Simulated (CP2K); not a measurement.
**IBr (iodine monobromide) at revPBE-D3(BJ)/TZV2P-MOLOPT-PBE-GTH (core potential)**

Aim: the vertical singlet–triplet gap of IBr (iodine monobromide) at revPBE-D3(BJ)/TZV2P-MOLOPT-PBE-GTH (core potential), from 2 runs. 

The results are computed with CP2K 2026.2.

4 further runs of the same task are left out: 2 that didn't finish, 2 set aside as unsound or not needed.

**What was measured.**

NIST CCCBDB quotes, for the gas: dipole moment 0.74 D.

How close the calculation comes is told below.

## (1) The molecule

IBr has 2 atoms, charge 0, and is taken as a singlet. As SMILES, `BrI`. Geometry: relaxed at PBE0-D4/def2-TZVP.

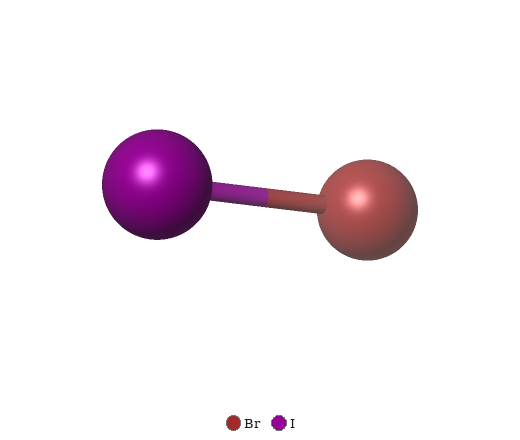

Viewed from a chosen angle; bromine red, iodine purple.

## (2) The energy at revPBE-D3(BJ)/TZV2P-MOLOPT-PBE-GTH (core potential)

Input file molecule.xyz:

```xyz
2

Br     0.000000     0.000000    -0.002890
I      0.000000     0.000000     2.460860
```

Input file qs.inp:

```
&GLOBAL
    PROJECT qs
    RUN_TYPE ENERGY
    PRINT_LEVEL MEDIUM
&END GLOBAL
&FORCE_EVAL
    METHOD Quickstep
    &DFT
        BASIS_SET_FILE_NAME BASIS_MOLOPT_UZH
        POTENTIAL_FILE_NAME POTENTIAL_UZH
        CHARGE 0
        MULTIPLICITY 1
        &QS
            METHOD GPW
            EPS_DEFAULT 1.0E-10
        &END QS
        &MGRID
            CUTOFF 400
            REL_CUTOFF 50
            NGRIDS 4
        &END MGRID
        &POISSON
            PERIODIC NONE
            POISSON_SOLVER MULTIPOLE
        &END POISSON
        &SCF
            SCF_GUESS ATOMIC
            EPS_SCF 1.0E-06
            MAX_SCF 50
            &OT ON
                MINIMIZER DIIS
                PRECONDITIONER FULL_ALL
            &END OT
            &OUTER_SCF
                EPS_SCF 1.0E-06
                MAX_SCF 10
            &END OUTER_SCF
        &END SCF
        &XC
            &XC_FUNCTIONAL
                &PBE
                    PARAMETRIZATION REVPBE
                &END PBE
            &END XC_FUNCTIONAL
            &VDW_POTENTIAL
                POTENTIAL_TYPE PAIR_POTENTIAL
                &PAIR_POTENTIAL
                    TYPE DFTD3(BJ)
                    PARAMETER_FILE_NAME dftd3.dat
                    REFERENCE_FUNCTIONAL revPBE
                    R_CUTOFF 15
                &END PAIR_POTENTIAL
            &END VDW_POTENTIAL
        &END XC
        &PRINT
            &MOMENTS
                PERIODIC F
                REFERENCE COM
                MAX_MOMENT 1
            &END MOMENTS
            &MO_CUBES
                NLUMO 5
                NHOMO -1
                WRITE_CUBE F
            &END MO_CUBES
            &HIRSHFELD OFF
            &END HIRSHFELD
        &END PRINT
    &END DFT
    &SUBSYS
        &CELL
            ABC [angstrom] 7 7 9.5
            PERIODIC NONE
        &END CELL
        &TOPOLOGY
            COORD_FILE_NAME molecule.xyz
            COORD_FILE_FORMAT XYZ
            &CENTER_COORDINATES
            &END CENTER_COORDINATES
        &END TOPOLOGY
        &KIND Br
            BASIS_SET TZV2P-MOLOPT-PBE-GTH-q7
            POTENTIAL GTH-PBE-q7
        &END KIND
        &KIND I
            BASIS_SET TZV2P-MOLOPT-PBE-GTH-q7
            POTENTIAL GTH-PBE-q7
        &END KIND
    &END SUBSYS
&END FORCE_EVAL
```

Started as:

```sh
$ OMP_NUM_THREADS=1 cp2k.psmp qs.inp > qs.out
```

Standard output:

```text
CP2K| version string:                                       CP2K version 2026.2
[...]
 GLOBAL| Method name                                                        CP2K
[...]
 GLOBAL| Run type                                                         ENERGY
[...]
 DFT| Spin restricted Kohn-Sham (RKS) calculation                            RKS
 DFT| Multiplicity                                                             1
[...]
 DFT| Charge                                                                   0
[...]
 FUNCTIONAL| PBE:
[...]
 QS| Method:                                                                 GPW
[...]
 QS| Density cutoff [a.u.]:                                                200.0
[...]
 QS| Relative density cutoff [a.u.]:                                        25.0
[...]
                             - Atoms:                                          2
[...]
                             - Spherical basis functions:                     58
[...]
 Number of electrons:                                                         14
[...]
     1 OT DIIS     0.15E+00    0.5     0.07032829       -24.7345898015 -2.47E+01
[...]
    11 OT DIIS     0.15E+00    0.6     0.00000096       -24.9086637095 -1.71E-10
  *** SCF run converged in    11 steps ***
[...]
  Overlap energy of the core charge distribution:               0.00000000597016
  Self energy of the core charge distribution:                -52.30427168357129
  Core Hamiltonian energy:                                     11.11625681854948
  Hartree energy:                                              21.14832364789793
  Exchange-correlation energy:                                 -4.86570426957213
  Dispersion energy:                                           -0.00326822876671
  Total energy:                                               -24.90866370949256
[...]
                     Mulliken Population Analysis
 #  Atom  Element  Kind  Atomic population                           Net charge
       1     Br       1          7.153528                             -0.153528
       2     I        2          6.846472                              0.153528
 # Total charge                             14.000000                 -0.000000
[...]
  Dipole moment [Debye]
    X=  0.3409165E-05 Y= -0.2966257E-05 Z=  0.5496515E+00  Total=      0.5496515
[...]
 HOMO - LUMO gap [eV] :    2.048168
 ENERGY| Total FORCE_EVAL ( QS ) energy [hartree]            -24.908663709492558
[...]
```

It took 7.8 s on 1 thread of Arm Neoverse V2, shared host; peak memory 0.49 GiB.

## (3) The triplet, same level

molecule.xyz is that of step 2.

Input file molecule.inp:

```
&GLOBAL
 PROJECT_NAME molecule
 RUN_TYPE ENERGY
 PRINT_LEVEL MEDIUM
&END GLOBAL
&FORCE_EVAL
 METHOD QS
 &DFT
  BASIS_SET_FILE_NAME BASIS_MOLOPT_UZH
  POTENTIAL_FILE_NAME POTENTIAL_UZH
  MULTIPLICITY 3
  UKS T
  # Quickstep
  &QS
   METHOD GPW
   EPS_DEFAULT 1.0E-10
  &END QS
  # real-space grids
  &MGRID
   CUTOFF 400
   REL_CUTOFF 50
   NGRIDS 4
  &END MGRID
  # cluster boundary conditions
  &POISSON
   PERIODIC NONE
   POISSON_SOLVER MULTIPOLE
  &END POISSON
  &SCF
   SCF_GUESS ATOMIC
   EPS_SCF 1.0E-06
   MAX_SCF 40
   &OT
    MINIMIZER CG
    PRECONDITIONER FULL_SINGLE_INVERSE
   &END OT
   &OUTER_SCF
    EPS_SCF 1.0E-06
    MAX_SCF 5
   &END OUTER_SCF
  &END SCF
  # functional
  &XC
   &XC_FUNCTIONAL
    &PBE
     PARAMETRIZATION REVPBE
    &END PBE
   &END XC_FUNCTIONAL
   &VDW_POTENTIAL
    POTENTIAL_TYPE PAIR_POTENTIAL
    &PAIR_POTENTIAL
     TYPE DFTD3(BJ)
     PARAMETER_FILE_NAME dftd3.dat
     REFERENCE_FUNCTIONAL revPBE
     R_CUTOFF 15
    &END PAIR_POTENTIAL
   &END VDW_POTENTIAL
  &END XC
  # extra output
  &PRINT
   &MOMENTS
    PERIODIC F
    REFERENCE COM
    MAX_MOMENT 1
   &END MOMENTS
   &MO_CUBES
    NLUMO 5
    NHOMO -1
    WRITE_CUBE F
   &END MO_CUBES
   &HIRSHFELD OFF
   &END HIRSHFELD
  &END PRINT
 &END DFT
 # atoms, cell and kinds
 &SUBSYS
  # vacuum box
  &CELL
   ABC 7 7 9.5
   PERIODIC NONE
  &END CELL
  &TOPOLOGY
   COORD_FILE_NAME molecule.xyz
   COORD_FILE_FORMAT XYZ
   &CENTER_COORDINATES
   &END CENTER_COORDINATES
  &END TOPOLOGY
  &KIND Br
   BASIS_SET TZV2P-MOLOPT-PBE-GTH-q7
   POTENTIAL GTH-PBE-q7
  &END KIND
  &KIND I
   BASIS_SET TZV2P-MOLOPT-PBE-GTH-q7
   POTENTIAL GTH-PBE-q7
  &END KIND
 &END SUBSYS
&END FORCE_EVAL
```

Started as:

```sh
$ OMP_NUM_THREADS=1 cp2k.psmp -i molecule.inp > molecule.out 2>&1
```

Standard output:

```text
CP2K| version string:                                       CP2K version 2026.2
[...]
 GLOBAL| Method name                                                        CP2K
[...]
 GLOBAL| Run type                                                         ENERGY
[...]
 DFT| Spin unrestricted (spin-polarized) Kohn-Sham calculation               UKS
 DFT| Multiplicity                                                             3
[...]
 DFT| Charge                                                                   0
[...]
 FUNCTIONAL| PBE:
[...]
 QS| Method:                                                                 GPW
[...]
 QS| Density cutoff [a.u.]:                                                200.0
[...]
 QS| Relative density cutoff [a.u.]:                                        25.0
[...]
                             - Atoms:                                          2
[...]
                             - Spherical basis functions:                     58
[...]
 Number of electrons:                                                          8
[...]
     1 OT CG       0.80E-01    0.9     0.03913455       -24.6474985842 -2.46E+01
[...]
    18 OT CG       0.19E+00    1.0     0.00000074       -24.8424836558 -1.55E-10
  *** SCF run converged in    18 steps ***
[...]
  Overlap energy of the core charge distribution:               0.00000000597016
  Self energy of the core charge distribution:                -52.30427168357129
  Core Hamiltonian energy:                                     11.25778647581556
  Hartree energy:                                              21.08716575564852
  Exchange-correlation energy:                                 -4.87989598089932
  Dispersion energy:                                           -0.00326822876671
  Total energy:                                               -24.84248365580308
[...]
                     Mulliken Population Analysis
 #  Atom  Element  Kind  Atomic population (alpha,beta) Net charge  Spin moment
       1     Br       1         3.968113     3.176828    -0.144942     0.791285
       2     I        2         4.031887     2.823172     0.144942     1.208715
 # Total charge and spin        8.000000     6.000000    -0.000000     2.000000
[...]
  Dipole moment [Debye]
    X= -0.5835480E-05 Y= -0.1653943E-04 Z=  0.6343855E+00  Total=      0.6343855
[...]
 HOMO - LUMO gap [eV] :    0.105751
 ENERGY| Total FORCE_EVAL ( QS ) energy [hartree]            -24.842483655803079
[...]
```

It took 87 s on 1 thread of Arm Neoverse V2, shared host; peak memory 0.59 GiB.

## (4) What came out

Level: revPBE-D3(BJ)/TZV2P-MOLOPT-PBE-GTH (core potential).

| quantity | value |
| --- | --- |
| singlet: total energy | -24.90866 Eh |
| singlet: dipole moment | 0.55 D |
| singlet: HOMO energy | -6.22 eV |
| singlet: LUMO energy | -4.18 eV |
| singlet: HOMO–LUMO gap | 2.05 eV |
| singlet: dispersion energy | -8.58 kJ/mol |
| triplet: total energy | -24.84248 Eh |
| triplet: dipole moment | 0.63 D |
| triplet: HOMO energy (highest over α and β) | -4.41 eV |
| triplet: dispersion energy | -8.58 kJ/mol |
| triplet: ⟨S²⟩ | 2.003 |
| vertical energy of the triplet above the singlet | 1.801 eV |

In words: At this shape the triplet lies 1.80 eV (174 kJ/mol) above the singlet. At revPBE-D3(BJ)/TZV2P-MOLOPT-PBE-GTH: The measured dipole moment is 0.74 D (NIST CCCBDB); the computed value is 0.19 D (26 %) too low.
